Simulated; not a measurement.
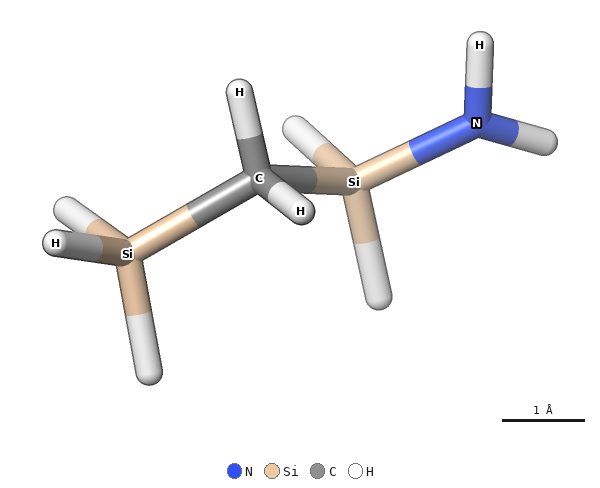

**Figure 1.** The starting structure (stick view, seen at a tilt). Bond lengths as drawn: C–H 1.10 Å, C–Si 1.87 Å, H–N 1.01 Å, H–Si 1.49 to 1.50 Å and N–Si 1.72 Å.

**Molecular dynamics of CH9NSi2 (part 1 of 2)**

CH9NSi2, SMILES N[SiH2]C[SiH3], computed with RKS PBE-d3bjatm/6-31G*.

The geometry comes from this level: PBE0-D4/def2-TZVP.

### Input file
```yaml
crystal:
  periodic: [false, false, false]
  atoms:
    - {symbol: N, position_ang: [-1.094588, 2.073380, -0.827792]}
    - {symbol: Si, position_ang: [-0.789655, 0.385744, -0.669987]}
    - {symbol: C, position_ang: [0.555913, 0.092267, 0.589263]}
    - {symbol: Si, position_ang: [1.133843, -1.682542, 0.717777]}
    - {symbol: H, position_ang: [-1.537217, 2.413687, -1.666503]}
    - {symbol: H, position_ang: [-1.393158, 2.609883, -0.028641]}
    - {symbol: H, position_ang: [-0.375695, -0.085826, -2.018907]}
    - {symbol: H, position_ang: [-1.971234, -0.430245, -0.252996]}
    - {symbol: H, position_ang: [1.412367, 0.728217, 0.341774]}
    - {symbol: H, position_ang: [0.192955, 0.405754, 1.575068]}
    - {symbol: H, position_ang: [1.714288, -2.133523, -0.575646]}
    - {symbol: H, position_ang: [-0.001312, -2.581693, 1.059253]}
    - {symbol: H, position_ang: [2.173894, -1.829802, 1.772136]}
basis:
  gaussian: {orbitals: "6-31G*"}
hamiltonian: {xc: {name: PBE}, dispersion: d3bjatm}
md: {timestep: 1 fs, n_steps: 20, ensemble: nve, temperature: 300, initial_velocities: maxwell_boltzmann, seed: 774}
```

Command:
```bash
dft run in.yaml --threads 4 --pin off --events-out ev --progress --plain --max-ram 10444MiB
```

### What the program printed
```
Functional definition: PBE
  name "PBE"
  cite "Perdew, Burke & Ernzerhof, Phys. Rev. Lett. 77, 3865 (1996) doi:10.1103/PhysRevLett.77.3865"
  parent pbe
  parameter kappa = 0.804
  parameter beta = 0.06672455060314922
  exchange = pbe_x(kappa = kappa, mu = beta*pi^2/3)
  correlation = pbe_c(beta = beta)
1163 factors; their error is unknown
mean field evaluation 1: about -18404.0506 eV, gradient 7.6e1 eV
mean field evaluation 2: about -18373.9368 eV, gradient 1.3e2 eV
mean field evaluation 4: about -18416.3209 eV, gradient 1.0e1 eV
mean field evaluation 8: about -18416.4827 eV, gradient 2.0e-1 eV
mean field evaluation 16: about -18416.4828 eV, gradient 4.0e-5 eV
mean field -18416.48277529 eV, -676.7932588514 hartree, gradient 4.0e-5 eV, S^2 0.000000; 0 other end points of the search recorded, 0 dependent functions left out
the calculation of the forces begins
reference -18416.48281438 eV, -676.7932602882 hartree; 25, 25 occupied and 61, 61 virtual orbitals, 1163 factors
md step     0: t =     0.00 fs  T =   300.0 K  F+E_penalty+E_count = -18416.76633156 eV  E_kin = 0.426558 eV  conserved = -18416.33977356 eV  (25 SCF iters)
these checks for a lower state are left out or cut short: starts, cluster_reference, orbital_swaps, neighbouring_geometries, increment
1163 factors; their error is unknown
mean field -18416.47466636 eV, -676.7929608540 hartree, gradient 6.7e-6 eV, S^2 0.000000; 0 other end points of the search recorded, 0 dependent functions left out
[... from here on the field's lines of each further geometry are left out, up to the last ...]
md step     1: t =     1.00 fs  T =   294.0 K  F+E_penalty+E_count = -18416.75717864 eV  E_kin = 0.417986 eV  conserved = -18416.33919228 eV  (27 SCF iters, 3 dispersion substeps)
md step     2: t =     2.00 fs  T =   250.4 K  F+E_penalty+E_count = -18416.69187589 eV  E_kin = 0.356091 eV  conserved = -18416.33578533 eV  (29 SCF iters, 3 dispersion substeps)
md step     3: t =     3.00 fs  T =   201.6 K  F+E_penalty+E_count = -18416.62018766 eV  E_kin = 0.286650 eV  conserved = -18416.33353720 eV  (28 SCF iters, 3 dispersion substeps)
md step     4: t =     4.00 fs  T =   171.0 K  F+E_penalty+E_count = -18416.57700172 eV  E_kin = 0.243177 eV  conserved = -18416.33382439 eV  (29 SCF iters, 3 dispersion substeps)
md step     5: t =     5.00 fs  T =   157.1 K  F+E_penalty+E_count = -18416.55884327 eV  E_kin = 0.223400 eV  conserved = -18416.33544374 eV  (30 SCF iters, 3 dispersion substeps)
md step     6: t =     6.00 fs  T =   144.7 K  F+E_penalty+E_count = -18416.54185799 eV  E_kin = 0.205774 eV  conserved = -18416.33608356 eV  (30 SCF iters, 3 dispersion substeps)
md step     7: t =     7.00 fs  T =   128.8 K  F+E_penalty+E_count = -18416.51767406 eV  E_kin = 0.183138 eV  conserved = -18416.33453607 eV  (29 SCF iters, 3 dispersion substeps)
md step     8: t =     8.00 fs  T =   122.7 K  F+E_penalty+E_count = -18416.50817208 eV  E_kin = 0.174405 eV  conserved = -18416.33376732 eV  (30 SCF iters, 3 dispersion substeps)
md step     9: t =     9.00 fs  T =   131.7 K  F+E_penalty+E_count = -18416.52336258 eV  E_kin = 0.187257 eV  conserved = -18416.33610594 eV  (30 SCF iters, 3 dispersion substeps)
md step    10: t =    10.00 fs  T =   135.8 K  F+E_penalty+E_count = -18416.53105547 eV  E_kin = 0.193053 eV  conserved = -18416.33800282 eV  (29 SCF iters, 3 dispersion substeps)
md step    11: t =    11.00 fs  T =   118.7 K  F+E_penalty+E_count = -18416.50494737 eV  E_kin = 0.168704 eV  conserved = -18416.33624344 eV  (30 SCF iters, 3 dispersion substeps)
md step    12: t =    12.00 fs  T =    97.3 K  F+E_penalty+E_count = -18416.47102713 eV  E_kin = 0.138387 eV  conserved = -18416.33264032 eV  (29 SCF iters, 3 dispersion substeps)
md step    13: t =    13.00 fs  T =   105.5 K  F+E_penalty+E_count = -18416.48168412 eV  E_kin = 0.150015 eV  conserved = -18416.33166953 eV  (29 SCF iters, 3 dispersion substeps)
md step    14: t =    14.00 fs  T =   151.8 K  F+E_penalty+E_count = -18416.55062979 eV  E_kin = 0.215772 eV  conserved = -18416.33485822 eV  (29 SCF iters, 3 dispersion substeps)
md step    15: t =    15.00 fs  T =   205.4 K  F+E_penalty+E_count = -18416.63073123 eV  E_kin = 0.292038 eV  conserved = -18416.33869327 eV  (29 SCF iters, 3 dispersion substeps)
md step    16: t =    16.00 fs  T =   229.4 K  F+E_penalty+E_count = -18416.66509532 eV  E_kin = 0.326187 eV  conserved = -18416.33890845 eV  (29 SCF iters, 3 dispersion substeps)
md step    17: t =    17.00 fs  T =   220.0 K  F+E_penalty+E_count = -18416.64892112 eV  E_kin = 0.312849 eV  conserved = -18416.33607252 eV  (26 SCF iters, 3 dispersion substeps)
md step    18: t =    18.00 fs  T =   201.7 K  F+E_penalty+E_count = -18416.62137195 eV  E_kin = 0.286788 eV  conserved = -18416.33458428 eV  (29 SCF iters, 3 dispersion substeps)
md step    19: t =    19.00 fs  T =   190.1 K  F+E_penalty+E_count = -18416.60543170 eV  E_kin = 0.270332 eV  conserved = -18416.33509955 eV  (29 SCF iters, 3 dispersion substeps)
the calculation of the forces begins
reference -18416.31809353 eV, -676.7872069086 hartree; 25, 25 occupied and 61, 61 virtual orbitals, 1163 factors
1163 factors; their error is unknown
mean field evaluation 192: about -18416.3181 eV, gradient 2.6e-5 eV
mean field -18416.31805390 eV, -676.7872054519 hartree, gradient 1.5e-5 eV, S^2 0.000000; 1 other end points of the search recorded, 0 dependent functions left out
the calculation of the forces begins
reference -18416.31809353 eV, -676.7872069086 hartree; 25, 25 occupied and 61, 61 virtual orbitals, 1163 factors
md step    20: t =    20.00 fs  T =   182.8 K  F+E_penalty+E_count = -18416.59538923 eV  E_kin = 0.259952 eV  conserved = -18416.33543679 eV  (27 SCF iters, 3 dispersion substeps)
```

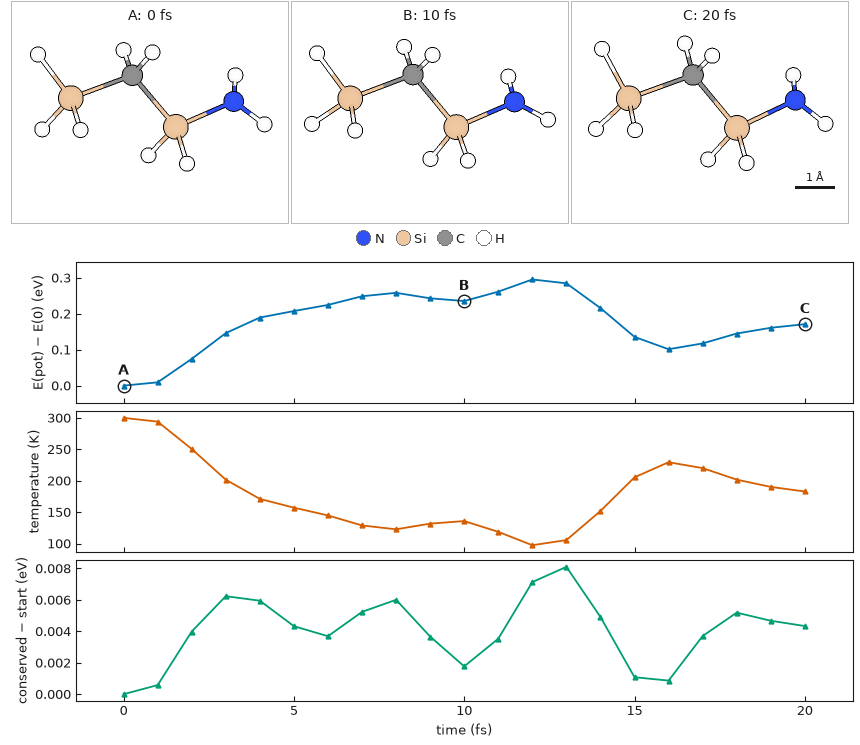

**Figure 2.** Frames of the molecular dynamics (ball-and-stick, seen at a tilt) above the curves, on which the letters mark them. The trajectory kept here has 21 frames over 20 fs. The temperature starts at 300 K, ranges from 97 to 300 K and averages 167 K over the second half. The potential energy ends 0.171 eV above its first value. The conserved quantity stays within 0.0081 eV. After an unweighted best fit of the last frame on the first, the root-mean-square displacement is 0.13 Å.

```
Total energy: -18416.59542887 eV, -676.7973987941 hartree
Atom 0 at    -1.126093     2.135163    -0.805105 Å, force     0.018229    -0.313115     0.440648 eV/Å
Atom 1 at    -0.802878     0.394049    -0.707123 Å, force     0.767517    -0.035788    -0.459378 eV/Å
Atom 2 at     0.578483     0.111408     0.572371 Å, force    -0.609229    -0.544858     0.538679 eV/Å
Atom 3 at     1.140523    -1.725503     0.746852 Å, force     0.156574     0.180727     0.360927 eV/Å
Atom 4 at    -1.680000     2.465818    -1.591430 Å, force    -0.129659     0.040580    -0.206310 eV/Å
Atom 5 at    -1.480116     2.583936     0.057943 Å, force     0.189130    -0.281970    -0.387506 eV/Å
Atom 6 at    -0.210539    -0.115477    -2.088559 Å, force    -0.578041     0.527204     0.961576 eV/Å
Atom 7 at    -1.959242    -0.509936    -0.353369 Å, force    -0.061194     0.047044    -0.054968 eV/Å
Atom 8 at     1.450159     0.663717     0.237715 Å, force     0.595105     0.309340    -0.339734 eV/Å
Atom 9 at     0.386319     0.510353     1.608896 Å, force    -0.218858    -0.318626    -0.620482 eV/Å
Atom 10 at     1.782262    -2.258283    -0.525275 Å, force    -0.251517     0.139713     0.223578 eV/Å
Atom 11 at     0.012458    -2.703719     1.173371 Å, force     0.595464     0.559572    -0.166056 eV/Å
Atom 12 at     2.264736    -1.660969     1.796871 Å, force    -0.473520    -0.309823    -0.290973 eV/Å
Dipole moment:    -0.255393     0.320337     0.086023 e Å
```

### Trajectory as extended XYZ (Å, eV, eV/Å), 21 frames, from step=0 to step=20
```
13
Properties=species:S:1:pos:R:3:forces:R:3 step=0 time_fs=0.0 energy=-18416.76633 temperature=300.0
N    -1.0946    2.0734   -0.8278    0.3672   0.2135  -0.0814
Si   -0.7897    0.3857   -0.6700   -0.1040  -0.3309  -0.0192
C     0.5559    0.0923    0.5893    0.0121  -0.0005   0.0236
Si    1.1338   -1.6825    0.7178   -0.0044  -0.0446  -0.0265
H    -1.5372    2.4137   -1.6665   -0.2406   0.1766  -0.4559
H    -1.3932    2.6099   -0.0286   -0.1782   0.2745   0.4400
H    -0.3757   -0.0858   -2.0189    0.0712  -0.0751  -0.2283
H    -1.9712   -0.4302   -0.2530   -0.1997  -0.2133   0.0779
H     1.4124    0.7282    0.3418    0.2515   0.2089  -0.0670
H     0.1930    0.4058    1.5751   -0.0859   0.1068   0.3059
H     1.7143   -2.1335   -0.5756    0.1047  -0.0968  -0.2036
H    -0.0013   -2.5817    1.0593   -0.1758  -0.1678   0.0569
H     2.1739   -1.8298    1.7721    0.1818  -0.0515   0.1777
13
Properties=species:S:1:pos:R:3:forces:R:3 step=1 time_fs=1.0 energy=-18416.75718 temperature=294.0
N    -1.0956    2.0708   -0.8309   -0.0579   1.0064   0.6025
Si   -0.7903    0.3878   -0.6690    0.0797  -0.5619  -0.6499
C     0.5570    0.0941    0.5902    0.4550   0.0289  -0.6059
Si    1.1335   -1.6829    0.7172    0.0185  -0.3460   0.1983
H    -1.5473    2.4443   -1.6581   -0.1078  -0.0044  -0.2465
H    -1.4025    2.5997    0.0001    0.1273  -0.2243  -0.3628
H    -0.3592   -0.0862   -2.0485   -0.0824   0.0681   0.2843
H    -1.9771   -0.4241   -0.2667   -0.2017  -0.2474   0.1046
H     1.4281    0.7286    0.3247   -0.1291  -0.0494   0.0812
H     0.2007    0.4028    1.5629   -0.2086   0.2847   0.7778
H     1.7202   -2.1513   -0.5746    0.0553  -0.0328  -0.0977
H     0.0159   -2.6171    1.0923   -0.0355   0.0613  -0.0725
H     2.1655   -1.8345    1.7962    0.0872   0.0167  -0.0134
13
Properties=species:S:1:pos:R:3:forces:R:3 step=2 time_fs=2.0 energy=-18416.69188 temperature=250.4
N    -1.0966    2.0689   -0.8337   -0.4532   1.6457   0.9502
Si   -0.7909    0.3897   -0.6683    0.1883  -0.7594  -1.1471
C     0.5585    0.0960    0.5907    0.7470   0.0856  -0.9762
Si    1.1331   -1.6834    0.7166    0.0567  -0.6537   0.4162
H    -1.5584    2.4749   -1.6521    0.0888  -0.2476   0.0709
H    -1.4107    2.5873    0.0253    0.3405  -0.5308  -0.9415
H    -0.3436   -0.0859   -2.0753   -0.2069   0.1726   0.6873
H    -1.9849   -0.4204   -0.2795   -0.1608  -0.2500   0.1157
H     1.4425    0.7285    0.3084   -0.4450  -0.2527   0.2185
H     0.2065    0.4025    1.5582   -0.2411   0.3790   0.9948
H     1.7267   -2.1693   -0.5746   -0.0021   0.0392   0.0221
H     0.0328   -2.6518    1.1247    0.0923   0.2889  -0.2063
H     2.1579   -1.8391    1.8201   -0.0046   0.0831  -0.2047
13
Properties=species:S:1:pos:R:3:forces:R:3 step=3 time_fs=3.0 energy=-18416.62019 temperature=201.6
N    -1.0980    2.0681   -0.8357   -0.6938   1.9886   1.0009
Si   -0.7915    0.3914   -0.6680    0.2205  -0.9064  -1.4925
C     0.5606    0.0979    0.5904    0.7758   0.1607  -0.9383
Si    1.1327   -1.6841    0.7162    0.1056  -0.9236   0.6109
H    -1.5687    2.5031   -1.6454    0.2619  -0.4752   0.3256
H    -1.4156    2.5699    0.0416    0.4203  -0.5902  -1.1607
H    -0.3299   -0.0839   -2.0956   -0.2932   0.2323   0.9567
H    -1.9942   -0.4190   -0.2911   -0.0820  -0.2226   0.1141
H     1.4527    0.7260    0.2942   -0.6178  -0.3497   0.3132
H     0.2099    0.4059    1.5630   -0.1472   0.3484   0.8376
H     1.7331   -2.1870   -0.5743   -0.0570   0.1102   0.1330
H     0.0505   -2.6839    1.1551    0.1790   0.4849  -0.3298
H     2.1502   -1.8429    1.8421   -0.0723   0.1427  -0.3705
13
Properties=species:S:1:pos:R:3:forces:R:3 step=4 time_fs=4.0 energy=-18416.57700 temperature=171.0
N    -1.0998    2.0688   -0.8371   -0.7126   1.9742   0.8421
Si   -0.7919    0.3927   -0.6681    0.1916  -0.9930  -1.6941
C     0.5633    0.1000    0.5894    0.5468   0.2158  -0.5545
Si    1.1324   -1.6851    0.7160    0.1566  -1.1228   0.7706
H    -1.5764    2.5268   -1.6356    0.3453  -0.6141   0.4069
H    -1.4165    2.5468    0.0467    0.3634  -0.4202  -0.9951
H    -0.3190   -0.0798   -2.1067   -0.3400   0.2492   1.0937
H    -2.0043   -0.4198   -0.3016    0.0213  -0.1726   0.1045
H     1.4570    0.7202    0.2830   -0.6170  -0.3255   0.3473
H     0.2119    0.4126    1.5758    0.0376   0.2162   0.3862
H     1.7390   -2.2036   -0.5727   -0.1008   0.1717   0.2167
H     0.0700   -2.7112    1.1824    0.2111   0.6295  -0.4316
H     2.1419   -1.8453    1.8605   -0.1032   0.1915  -0.4927
13
Properties=species:S:1:pos:R:3:forces:R:3 step=5 time_fs=5.0 energy=-18416.55884 temperature=157.1
N    -1.1022    2.0707   -0.8379   -0.4874   1.6013   0.5250
Si   -0.7923    0.3937   -0.6689    0.1222  -1.0137  -1.7618
C     0.5664    0.1023    0.5879    0.1373   0.1920  -0.0240
Si    1.1321   -1.6866    0.7161    0.2014  -1.2293   0.8871
H    -1.5808    2.5446   -1.6219    0.3073  -0.6209   0.2794
H    -1.4139    2.5197    0.0423    0.1784  -0.0618  -0.4612
H    -0.3114   -0.0732   -2.1073   -0.3476   0.2266   1.1040
H    -2.0142   -0.4222   -0.3112    0.1314  -0.1109   0.0921
H     1.4554    0.7112    0.2752   -0.4440  -0.1873   0.3143
H     0.2143    0.4214    1.5924    0.2353   0.0477  -0.1519
H     1.7439   -2.2185   -0.5691   -0.1272   0.2175   0.2614
H     0.0915   -2.7326    1.2055    0.1850   0.7114  -0.5036
H     2.1326   -1.8459    1.8743   -0.0920   0.2275  -0.5609
13
Properties=species:S:1:pos:R:3:forces:R:3 step=6 time_fs=6.0 energy=-18416.54186 temperature=144.7
N    -1.1048    2.0738   -0.8384   -0.0588   0.9590   0.1318
Si   -0.7927    0.3943   -0.6702    0.0287  -0.9665  -1.6958
C     0.5696    0.1047    0.5863   -0.3568   0.0570   0.4656
Si    1.1319   -1.6884    0.7164    0.2356  -1.2309   0.9536
H    -1.5823    2.5564   -1.6056    0.1496  -0.4894  -0.0294
H    -1.4096    2.4920    0.0335   -0.0945   0.3966   0.3262
H    -0.3071   -0.0645   -2.0974   -0.3146   0.1665   0.9878
H    -2.0228   -0.4257   -0.3198    0.2312  -0.0492   0.0809
H     1.4496    0.7005    0.2703   -0.1325   0.0366   0.2199
H     0.2190    0.4307    1.6074    0.3808  -0.0978  -0.5917
H     1.7477   -2.2314   -0.5630   -0.1331   0.2434   0.2615
H     0.1148   -2.7471    1.2238    0.1026   0.7251  -0.5402
H     2.1224   -1.8443    1.8826   -0.0383   0.2497  -0.5702
```

The run behind this (13 atoms in its input) took 19 s of wall time on 4 threads of AMD EPYC 7B13. The host was shared, so the time is rough. The program was a development build.
